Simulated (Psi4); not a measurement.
# SiH3Cl (chlorosilane): HF/3-21G

What is the energy change on altering one bond length of SiH3Cl (chlorosilane) at HF/3-21G? 

The results are computed with Psi4 1.11.

**The experiment to reproduce.**

NIST CCCBDB quotes, for the gas: dipole moment 1.31 D.

The runs below are set against these values where they give the same quantity.

## 1. The structure to begin with

SiH3Cl has 5 atoms, charge 0, and is taken as a singlet. As SMILES, `[SiH3]Cl`. The coordinates come from a PBE0-D4/def2-TZVP relaxation.

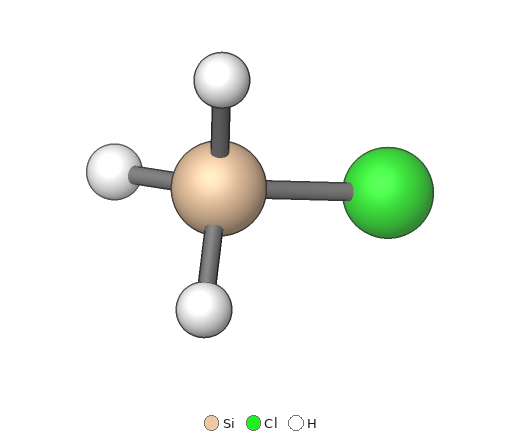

The structure, seen from a chosen angle (silicon light orange, chlorine green, hydrogen white).

## 2. Energy and forces at HF/3-21G

Contents of run.py:

```python
import psi4

psi4.set_memory('1600 MB')
psi4.set_num_threads(1)
psi4.core.set_output_file('psi4.out', False)

geom = psi4.geometry("""
0 1
Si    -0.21164933     0.03514891    -0.05839254
Cl     3.47388353    -0.97037436     0.62342065
H     -1.79694057    -0.92275327     2.03920346
H     -1.01043656    -1.10681259    -2.48480088
H     -0.36055974     2.82589645    -0.19785433
units bohr
symmetry c1
""")

options = {'basis': '3-21G', 'puream': True, 'e_convergence': 1e-09, 'd_convergence': 1e-08, 'scf_type': 'pk'}
psi4.set_options(options)

result, w = psi4.gradient("scf", return_wfn=True)
psi4.oeprop(w, "MULLIKEN_CHARGES", "QUADRUPOLE", "LOWDIN_CHARGES")
print('gradient / Eh bohr^-1')
print(result.np.round(6))
print(f'energy = {w.energy():.10f} Eh')
for k, v in sorted(psi4.core.scalar_variables().items()):
    print(f'{k:45s} {v:18.10f}')
```

Run with:

```sh
$ python run.py
```

psi4.out:

```text
[...]
  Running in c1 symmetry.
[...]
  Nuclear repulsion =   86.337218276030725
[...]
  Multiplicity = 1
[...]
  Nalpha       = 17
  Nbeta        = 17
[...]
    Number of basis functions: 32
[...]
   @RHF iter   1:  -746.43582399153456   -3.55349e-01   4.25184e-03 ADIIS/DIIS
[...]
   @RHF iter   8:  -746.45220930173366   -1.01181e-11   5.06792e-09 DIIS
[...]
    Orbital Energies [Eh]
    ---------------------
    Doubly Occupied:
       1A   -104.097403     2A    -68.352778     3A    -10.493820
       4A     -7.957118     5A     -7.953002     6A     -7.953002
       7A     -6.167451     8A     -4.264033     9A     -4.261944
      10A     -4.261943    11A     -1.111480    12A     -0.754953
      13A     -0.543021    14A     -0.543011    15A     -0.519708
      16A     -0.451933    17A     -0.451927
[...]
  @RHF Final Energy:  -746.45220930173366
   => Energetics <=
    Nuclear Repulsion Energy =             86.3372182760307254
    One-Electron Energy =               -1205.3018040514134555
    Two-Electron Energy =                 372.5123764736491125
    Total Energy =                       -746.4522093017337738
[...]
  -Total Gradient:
     Atom            X                  Y                   Z
    ------   -----------------  -----------------  -----------------
       1        0.046315454630    -0.012623938379     0.008533196098
       2       -0.044993809975     0.012273728325    -0.008320520134
       3       -0.000823281491    -0.000493073861     0.001078888159
       4       -0.000412566041    -0.000571371930    -0.001219168098
       5       -0.000085797134     0.001414655847    -0.000072396029
[...]
 Multipole Moments:
 ------------------------------------------------------------------------------------
     Multipole            Electronic (a.u.)      Nuclear  (a.u.)        Total (a.u.)
 ------------------------------------------------------------------------------------
 L = 1.  Multiply by 2.5417464519 to convert [e a0] to [Debye]
 Dipole X            :          3.9485156           -4.9863141           -1.0377986
 Dipole Y            :         -1.0771266            1.3603234            0.2831967
 Dipole Z            :          0.7302145           -0.9222995           -0.1920850
 Magnitude           :                                                    1.0927593
 L = 2.  Multiply by 1.3450342976 to convert [e a0^2] to [Debye ang]
 Quadrupole XX       :       -150.4138164          128.5081609          -21.9056556
 Quadrupole XY       :         32.2550520          -32.1795467            0.0755053
[...]
  Mulliken Charges: (a.u.)
   Center  Symbol    Alpha    Beta     Spin     Total
       1    SI     6.51594  6.51594  0.00000  0.96813
       2    CL     8.74065  8.74065  0.00000 -0.48129
       3     H     0.58113  0.58113  0.00000 -0.16227
       4     H     0.58114  0.58114  0.00000 -0.16229
       5     H     0.58114  0.58114  0.00000 -0.16228
   Total alpha = 17.00000, Total beta = 17.00000, Total charge =  0.00000
  Lowdin Charges: (a.u.)
   Center  Symbol    Alpha    Beta     Spin     Total
       1    SI     6.68845  6.68845  0.00000  0.62311
[...]
```

On the terminal:

```text
gradient / Eh bohr^-1
[[ 4.6315e-02 -1.2624e-02  8.5330e-03]
 [-4.4994e-02  1.2274e-02 -8.3210e-03]
 [-8.2300e-04 -4.9300e-04  1.0790e-03]
 [-4.1300e-04 -5.7100e-04 -1.2190e-03]
 [-8.6000e-05  1.4150e-03 -7.2000e-05]]
energy = -746.4522093017 Eh
CURRENT ENERGY                                   -746.4522093017
CURRENT REFERENCE ENERGY                         -746.4522093017
DD SOLVATION ENERGY                                 0.0000000000
HF KINETIC ENERGY                                 746.0949453515
HF POTENTIAL ENERGY                             -1492.5471546533
HF TOTAL ENERGY                                  -746.4522093017
HF VIRIAL RATIO                                     2.0004788452
NUCLEAR REPULSION ENERGY                           86.3372182760
ONE-ELECTRON ENERGY                             -1205.3018040514
PCM POLARIZATION ENERGY                             0.0000000000
PE ENERGY                                           0.0000000000
SCF ITERATION ENERGY                             -746.4522093017
SCF ITERATIONS                                      8.0000000000
SCF TOTAL ENERGY                                 -746.4522093017
TWO-ELECTRON ENERGY                               372.5123764736
```

Run time: 2.3 s. Hardware: 1 thread of Intel Xeon Platinum 8259CL at 2.50GHz (Skylake/Cascade Lake), shared host; peak memory 0.18 GiB.

## 3. The distorted shape: the energy at HF/3-21G

Contents of clh3si.inp:

```
memory 1600 mb

molecule {
  Si    -0.017442    -1.753530     0.057658
  Cl     1.932858    -2.285630     0.418458
  H     -0.856342    -2.260430     1.167658
  H     -0.440142    -2.357830    -1.226342
  H     -0.190800     1.495400    -0.104700
  symmetry c1
  no_reorient
  no_com
}

set puream true
set e_convergence 1e-09
set d_convergence 1e-08
set scf_type pk

E, wfn = energy("scf/3-21G", return_wfn=True)
oeprop(wfn, "DIPOLE", "LOWDIN_CHARGES", "QUADRUPOLE", title="SCF")
```

Run with:

```sh
$ psi4 clh3si.inp clh3si.out -n 1
```

clh3si.out:

```text
[...]
  Running in c1 symmetry.
[...]
  Nuclear repulsion =   82.380996144496052
[...]
  Multiplicity = 1
[...]
  Nalpha       = 17
  Nbeta        = 17
[...]
    Number of basis functions: 32
[...]
   @RHF iter   1:  -746.23555431716022   -4.19467e-01   4.17953e-03 ADIIS/DIIS
[...]
   @RHF iter  10:  -746.25265288466414   -1.59162e-12   7.65652e-09 DIIS
[...]
    Orbital Energies [Eh]
    ---------------------
    Doubly Occupied:
       1A   -104.121363     2A    -68.408146     3A    -10.517420
       4A     -7.980633     5A     -7.976508     6A     -7.976402
       7A     -6.213941     8A     -4.310417     9A     -4.308406
      10A     -4.307291    11A     -1.131659    12A     -0.746590
      13A     -0.563337    14A     -0.540554    15A     -0.500075
      16A     -0.471220    17A     -0.307010
[...]
  @RHF Final Energy:  -746.25265288466414
   => Energetics <=
    Nuclear Repulsion Energy =             82.3809961444960521
    One-Electron Energy =               -1196.5053581770907840
    Two-Electron Energy =                 367.8717091479305736
    Total Energy =                       -746.2526528846641440
[...]
 Multipole Moments:
 ------------------------------------------------------------------------------------
     Multipole            Electronic (a.u.)      Nuclear  (a.u.)        Total (a.u.)
 ------------------------------------------------------------------------------------
 L = 1.  Multiply by 2.5417464519 to convert [e a0] to [Debye]
 Dipole X            :        -59.7099871           58.8217205           -0.8882666
 Dipole Y            :        125.2878510         -125.7196808           -0.4318298
 Dipole Z            :        -14.7967345           14.6597658           -0.1369687
 Magnitude           :                                                    0.9971233
 L = 2.  Multiply by 1.3450342976 to convert [e a0^2] to [Debye ang]
 Quadrupole XX       :       -255.9994857          230.2575863          -25.7418994
 Quadrupole XY       :        261.1560938         -257.0674588            4.0886350
[...]
```

Run time: 2.5 s. Hardware: 1 thread of Intel Xeon Platinum 8259CL at 2.50GHz (Skylake/Cascade Lake), shared host; peak memory 0.18 GiB.

## 4. Results

Level: HF/3-21G.

```
                                                          quantity          value
                                         first shape: total energy  -746.45221 Eh
                                        first shape: dipole moment         2.78 D
                                          first shape: HOMO energy      -12.30 eV
                                          first shape: LUMO energy        3.00 eV
                                        first shape: HOMO–LUMO gap       15.30 eV
                             first shape: largest force on an atom     2.507 eV/Å
                                     distorted shape: total energy  -746.25265 Eh
                                    distorted shape: dipole moment         2.53 D
                                      distorted shape: HOMO energy       -8.35 eV
                                      distorted shape: LUMO energy       -1.35 eV
                                    distorted shape: HOMO–LUMO gap        7.00 eV
energy change with the Si1–H5 bond stretched from 1.481 to 3.258 Å       5.430 eV
```

In words: One bond (distorted shape) is far stretched, which a spin-restricted single reference describes badly; a broken-symmetry solution may lie lower. With the Si1–H5 bond stretched from 1.481 to 3.258 Å the energy rises by 5.43 eV (125 kcal/mol). The first shape isn't relaxed at this level, so the change isn't measured from a minimum. A restricted reference can't describe the breaking bond well at this length. The largest force (first shape) is 2.51 eV/Å: the shape isn't a stationary point for this species at this level. The measured dipole moment is 1.31 D (NIST CCCBDB); the computed value is 1.47 D (112 %) too high.
